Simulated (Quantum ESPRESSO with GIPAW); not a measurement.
# CH₃F: ¹⁹F shift tensor and powder pattern

CH₃F (space group P2₁/c, No. 14). GIPAW with PBEsol, as programmed for Quantum ESPRESSO, gave the shielding tensors, after the atoms had been relaxed in the given cell. The plot shows what the F site would give in a powder that doesn't spin, from the shielding tensor alone; couplings to other nuclei are left out, and 1.4 ppm of broadening is added. No reference line is used, so all values count from the isotropic shift.

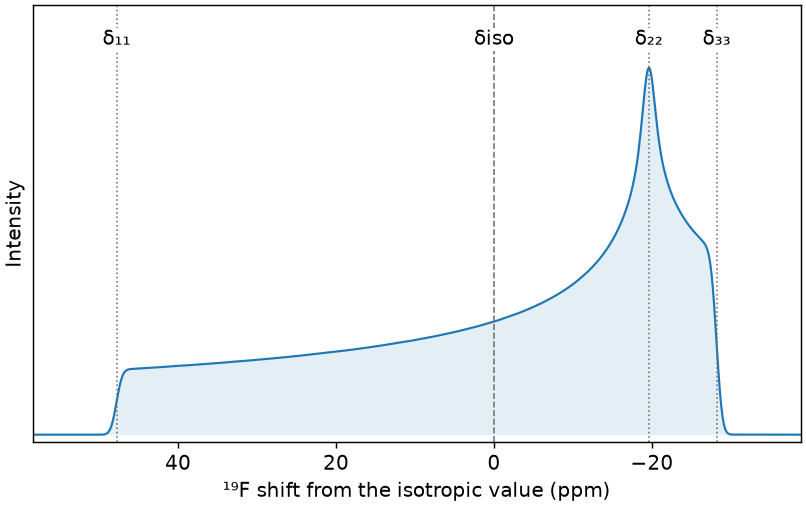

## Exercises

1. At which shifts do the tensor's principal values lie?
2. Where would the line stand under fast magic-angle spinning?
3. How large is the span?

## Answers

1. 47.8, −19.6 and −28.2 ppm: the two ends and the peak between them.
2. At zero, their mean.
3. 76.0 ppm.

Each F atom has one C at 1.41 Å. The least shielded direction (δ₁₁) points along the short bond to C.

Values given without a source come from calculations.

Wall times in the study that this comes from, which may hold more runs than are used here (PBEsol, H3CF, 20 atoms, k-mesh 4×2×3, cutoff 55 Ry), all on 4 MPI ranks of Arm Neoverse V1, shared host:

| program | run | wall time |
| --- | --- | --- |
| Quantum ESPRESSO's pw.x | SCF | 33 s |
| Quantum ESPRESSO's gipaw.x | NMR shieldings | 6.7 min |

Each time is that of one step. Some steps read the files of earlier runs, which need not all be listed here.

[This study's Quantum ESPRESSO runs used a patched development version (8.0dev).]
